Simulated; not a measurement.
## Single-point calculation of AlH3SeO

- system: AlH3SeO
- method: RKS PBE-D4/def2-TZVPP

The geometry comes from this level: PBE0-D4/def2-TZVP.

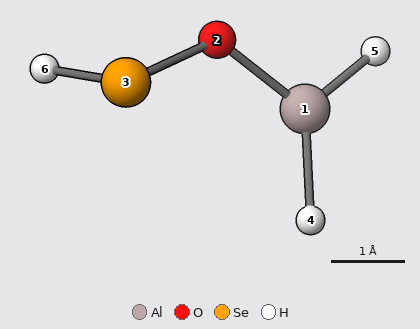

**Figure 1.** The structure as given in the input (ball-and-stick view, seen at a tilt; atoms are numbered from 1 in the order of the input). Sticks mark near contacts. Bond lengths as drawn: Al–H 1.58 Å, Al–O 1.71 Å, H–Se 1.48 Å and O–Se 1.79 Å.

### Input file
```yaml
crystal:
  periodic: [false, false, false]
  atoms:
    - {symbol: Al, position_ang: [-1.017117, 0.063995, -0.559068]}
    - {symbol: O, position_ang: [0.629501, 0.444695, -0.296861]}
    - {symbol: Se, position_ang: [1.826552, -0.608094, 0.519727]}
    - {symbol: H, position_ang: [-1.586604, -1.326819, -0.074957]}
    - {symbol: H, position_ang: [-1.829033, 1.189140, -1.308333]}
    - {symbol: H, position_ang: [1.976700, 0.237083, 1.719490]}
basis:
  gaussian: {orbitals: def2-TZVPP}
hamiltonian: {xc: pbe, dispersion: d4}
```

Run on 2 threads of Arm Neoverse V1, 95 GiB of memory available, shared host.

Launched with:
```bash
dft run in.yaml --threads 2 --pin off --events-out ev --progress --plain --max-ram 4352MiB
```

### What the program printed
```
Functional definition: PBE
  name "PBE"
  cite "Perdew, Burke & Ernzerhof, Phys. Rev. Lett. 77, 3865 (1996) doi:10.1103/PhysRevLett.77.3865"
  parent pbe
  parameter kappa = 0.804
  parameter beta = 0.06672455060314922
  exchange = pbe_x(kappa = kappa, mu = beta*pi^2/3)
  correlation = pbe_c(beta = beta)
984 factors; their error is unknown
mean field evaluation 1: about -74020.2076 eV, gradient 6.7e1 eV
mean field evaluation 2: about -73909.1741 eV, gradient 1.9e2 eV
mean field evaluation 4: about -74027.5520 eV, gradient 1.2e1 eV
mean field evaluation 8: about -74027.9551 eV, gradient 7.3e-2 eV
mean field evaluation 16: about -74027.9224 eV, gradient 3.5e-5 eV
mean field -74027.92235008 eV, -2720.4759684375 hartree, gradient 3.5e-5 eV, S^2 0.000000; 0 other end points of the search recorded, 0 dependent functions left out
reference -74027.92239225 eV, -2720.4759699873 hartree; 29, 29 occupied and 134, 134 virtual orbitals, 984 factors
Total energy: -74028.03335010 eV, -2720.4800476130 hartree
```

### Summary

```json
{"quantity": "outcome", "value": "converged"}
{"quantity": "total energy", "value": "−74028.0334 eV"}
{"quantity": "mean-field energy", "value": "−74027.9224 eV"}
{"quantity": "dispersion energy", "value": "−0.1110 eV"}
{"quantity": "SCF solution under orbital rotations", "value": "stable"}
{"quantity": "wall time", "value": "1.9 s (CPU time 3.5 s)"}
{"quantity": "peak memory", "value": "0.17 GiB"}
```
